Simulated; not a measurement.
**W: single-point calculation**

System: W (4 atoms in the cell).
Method: DFT, revPBE, plane waves, PAW, no spin polarisation.

The structure derives from a Materials Project entry. Figures and captions count atoms from 1; the log counts them from 0 in places.

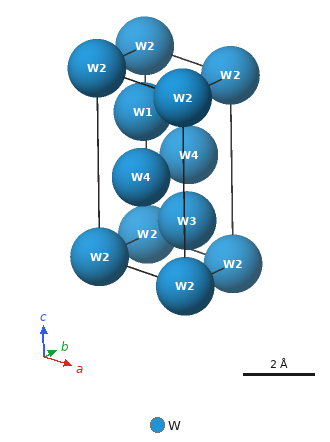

Figure 1. The structure as given in the input (spheres-only view of the reduced cell, seen slightly off an axis; atoms are numbered from 1 in the order of the input).

Results in brief

- outcome: converged
- space group (tolerance 0.01 Å): Immm (71)
- electrons treated: 56
- free energy: −41574.7389 eV
- Fermi energy: 22.803 eV
- gap on the k-point mesh: none (metallic)
- pressure: 12.94 GPa
- largest force (length of the vector): under 0.001 eV/Å
- hardware: 8 threads of AMD EPYC (Zen 3), 32 GiB of memory available, shared host
- wall time: 3.6 s (CPU time 25 s)
- peak memory: 0.87 GiB

Settings chosen away from the usual ones: hamiltonian.xc set to revpbe (from pbe); scf.n_extra_bands set to 4; basis.ecutwfc removed. Spin–orbit coupling is left out, which matters for W.

The input
```yaml
crystal:
  lattice:
    - [6.699469147, -2.967e-07, -0.00129726]
    - [-3.3497348304, 5.8019101235, -0.0020049865]
    - [-1.675183459, 1.44973092, 1.6223081955]
  atoms:
    - { symbol: W, position: [0.25, 0.5, 0.0] }
    - { symbol: W, position: [0.0, 0.0, 0.0] }
    - { symbol: W, position: [0.75, 0.5, 0.0] }
    - { symbol: W, position: [0.5, 0.0, 0.0] }
kpoints:
  mp_grid: { grid: [6, 6, 21] }
hamiltonian:
  xc: revpbe
scf:
  occupations: { method: gaussian, width: 0.1 }
  n_extra_bands: 4
output:
  forces: true
  eigenvalues: true
  stress: true
```

Launch command:
```bash
dft run input.yaml --threads 8 --pin off --max-ram 20480MiB --backend cpu --events-out ev --progress --plain --runs-dir out
```

Log
```
scf.n_extra_bands = 4 over 28 filled bands (N_el = 56.0): the run solves 32 bands
Engine: dft, x86_64-unknown-linux-gnu
Pseudopotentials: kind: paw
Pseudopotential: W, paw, valence charge 14, recommended cutoff 420 eV (normal), W.paw
Functional definition: revPBE
  parameter kappa = 1.245
  parameter beta = 0.06672455060314922
  exchange = pbe_x(kappa = kappa, mu = beta*pi^2/3)
  correlation = pbe_c(beta = beta)
Crystal: 4 atoms, lattice volume = 63.072 Å³
Basis set: ecut = 420 eV, 1229 PW (Γ), exchange–correlation on 90×90×40 points (8 copies of the dense FFT grid, shifted against one another)
Bands: 32, of which v1, the nominal top of the filled ones, is band 28 counted from 1 (27 counted from 0)
Symmetry: 8 space group operations
Space group: P-1 (ITA 2), of the structure as read, at distance tolerance 4.0e-5 Å
k-points: 380 of 756
Non-local potential: W, projectors of the file, l = 0: 3, l = 1: 2, l = 2: 2, l = 3: 1
PAW form: soft (Blöchl's): semilocal exchange-correlation on the pseudo side does not see the compensation charge
PAW frozen core: W, regenerated for the run's functional, and the local potential with it (the file was generated under x = pbe(κ = 0.804, μ = 0.2195149727645171), c = pbe(β = 0.06672455060314922))
PAW one-centre angular grid: W, 590 points (default); XC on 64 Gauss nodes
Initial density: superposition of atomic densities (neutral atoms: chi_scale 0, normalization atom), corrected by the library's trained network
Initial wavefunctions: pseudopotential atomic-orbital guess
Functional: x = revpbe(κ = 1.245, μ = 0.2195149727645171), c = pbe(β = 0.06672455060314922)
SCF iter   1: F=—  HF=-41574.738910 eV  |F-HF|=—  |Δ(HF+E_count)|=         —  Δρ=4.59e-3  dr2=4.35e-3  ethr=1.77e-3  ⟨swp⟩=4.4  Hψ=47265  notcnv=0
preconditioner: auto → Kerker (q_TF=auto, 2.675 Å⁻¹)  [metal: Δε(μ)=0.008 eV  Ē_g=4.665 eV  σ=0.100 eV  W_gap=0.05  n_scr=16 (ndim 8)  ℏωp=22.9 eV  f_vac=0.000  D(μ)=2.31/eV (n_scr^D=14)]
SCF iter   2: F=—  HF=-41574.738754 eV  |F-HF|=—  |Δ(HF+E_count)|=   1.55e-4  Δρ=2.69e-3  dr2=1.54e-3  ethr=7.78e-6  ⟨swp⟩=1.8  Hψ=17485  notcnv=0
SCF iter   3: F=—  HF=-41574.738902 eV  |F-HF|=—  |Δ(HF+E_count)|=   1.48e-4  Δρ=1.78e-4  dr2=1.07e-5  ethr=2.74e-6  ⟨swp⟩=2.4  Hψ=18898  notcnv=0
SCF iter   4: F=—  HF=-41574.738885 eV  |F-HF|=—  |Δ(HF+E_count)|=   1.68e-5  Δρ=3.23e-5  dr2=3.68e-7  ethr=1.91e-8  ⟨swp⟩=2.3  Hψ=21930  notcnv=0
iter 5 did not close the SCF: its close was put off for the readings that it lacked (scf_convergence_deferred on its scf_iter line)
SCF iter   5: F=-41574.738885 eV  HF=-41574.738885 eV  |F-HF|=9.82e-10  |Δ(HF+E_count)|=   2.70e-8  Δρ=8.76e-6  dr2=2.56e-8  ethr=6.58e-10  ⟨swp⟩=1.9  Hψ=15761  notcnv=0
SCF iter   6: F=-41574.738885 eV  HF=-41574.738885 eV  |F-HF|=7.28e-12  |Δ(HF+E_count)|=  4.22e-10  Δρ=1.28e-6  dr2=6.02e-10  ethr=4.58e-11  ⟨swp⟩=3.0  Hψ=42019  notcnv=0
SCF 1 converged in 6 iterations: F = -41574.738885 eV  dr2 = 6.02e-10
  greatest PAW one-centre occupation: 0.999 electrons in one spin orbital (limit 2), on the W atom at site 3 (counted from 0), in its partial waves of l = 0
SCF converged after 6 iterations
Free energy (F): -41574.738885 eV
Harris-Foulkes:  -41574.738885 eV  (|F-HF|=7.28e-12)
Internal energy: -41574.727326 eV  (E = F + TS)
E sigma→0 (E₀):  -41574.733106 eV
Entropy (-TS):   -0.011559 eV (-2.890 meV/atom)
Fermi energy:    22.802625 eV
--- Per-component energies (eV) ---
  E_band       = -314.017846
  E_kinetic    = 1804.042919
  E_local      = -2385.136770  (includes V_loc(G=0)·N_el)
  E_nonlocal   = -0.184204
  E_hartree    = 860.755579
  E_xc         = -1070.000193
  E_vxc        = -956.547843  (∫ρ·V_xc dr)
  E_paw        = -34285.541155  (= ΣΔE_a)
  E_vpaw       = -497.702551  (= ΣTr[D̂ρ^β])
  E_aug_tail   = -0.000243  (compensation charges beyond the density's cutoff)
  E_ewald      = -6498.613248
  E_core_change = -0.050013  (= ΣΔE_core)
  E_smearing   = -0.011559  (= −TS)
  E_closure    = 0.000000  (closes the sum)
  Σ components = -41574.738885   (vs F -41574.738885, Δ=0.00e0)
--- Forces (eV/Å), atoms counted from 1 ---
  atom   1  W     -0.00000000     0.00000000     0.00000000
  atom   2  W      0.00000000     0.00000000     0.00000000
  atom   3  W      0.00000000     0.00000000     0.00000000
  atom   4  W      0.00000000     0.00000000     0.00000000
  max |Σ_I F_I| component: 2.26e-26 eV/Å
--- Stress (GPa, compression-positive) ---
       -3.890374      -0.055787      -0.016800
       -0.055787      40.063418      -0.054751
       -0.016800      -0.054751       2.659353
  P = ⅓ Tr σ = 12.9441 GPa (129.441 kbar)
--- Band table (eV; the first three rows and the last of 380) ---
  k-point 0: bands = ["-51.2781", "-51.1418", "-51.1418", "-51.1286", "-16.1666", "-15.9330", "-15.9330", "-15.4229", "-15.4229", "-15.3561", "-14.9981", "-14.9981", "-14.9745", "-14.9094", "-14.9002", "-14.7955", "13.1618", "16.5357", "18.1062", "18.1062", "18.5430", "19.6197", "19.6197", "20.5342", "20.5530", "20.5530", "22.2115", "22.5553", "23.6800", "24.0569", "24.7494", "24.7494"]
  k-point 1: bands = ["-51.2725", "-51.1437", "-51.1400", "-51.1292", "-16.1371", "-15.9679", "-15.9107", "-15.4172", "-15.4000", "-15.3580", "-15.0097", "-15.0022", "-14.9942", "-14.9485", "-14.9233", "-14.8103", "13.3706", "16.6637", "17.6386", "18.2820", "18.6888", "19.7078", "19.8822", "20.4806", "20.5502", "20.7582", "22.3050", "22.5476", "23.1713", "23.5204", "24.3472", "24.5860"]
  k-point 2: bands = ["-51.2564", "-51.1449", "-51.1388", "-51.1306", "-16.0534", "-15.9955", "-15.9031", "-15.3993", "-15.3670", "-15.3632", "-15.0567", "-15.0520", "-15.0263", "-15.0158", "-14.9906", "-14.8535", "13.9740", "17.0294", "17.2703", "18.2672", "19.1178", "19.8224", "19.9990", "20.6178", "20.7812", "20.9727", "21.8325", "22.5484", "22.5832", "22.9910", "24.0101", "24.4951"]
  k-point 379: bands = ["-51.1333", "-51.1139", "-51.1081", "-51.1060", "-16.0332", "-16.0232", "-16.0171", "-15.9742", "-15.6046", "-15.5109", "-15.4626", "-15.3485", "-15.2062", "-15.1448", "-15.1370", "-15.0512", "17.8346", "17.9677", "18.2355", "18.2836", "19.3384", "19.4012", "19.7982", "19.9046", "20.8351", "20.8840", "21.0305", "21.0927", "23.2591", "23.6421", "23.7062", "24.1775"]
```

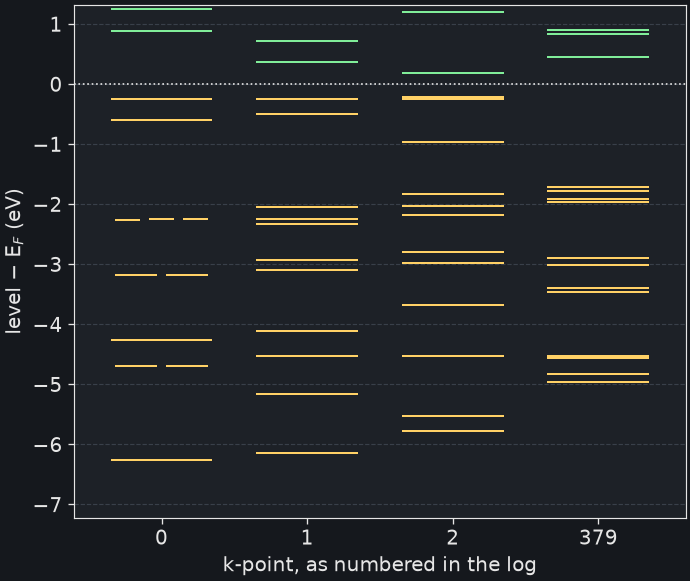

Figure 2. Kohn–Sham levels near the Fermi level (dotted) at the few k-points that the log prints; levels within 0.02 eV of each other stand side by side. The system is metallic on the full mesh.
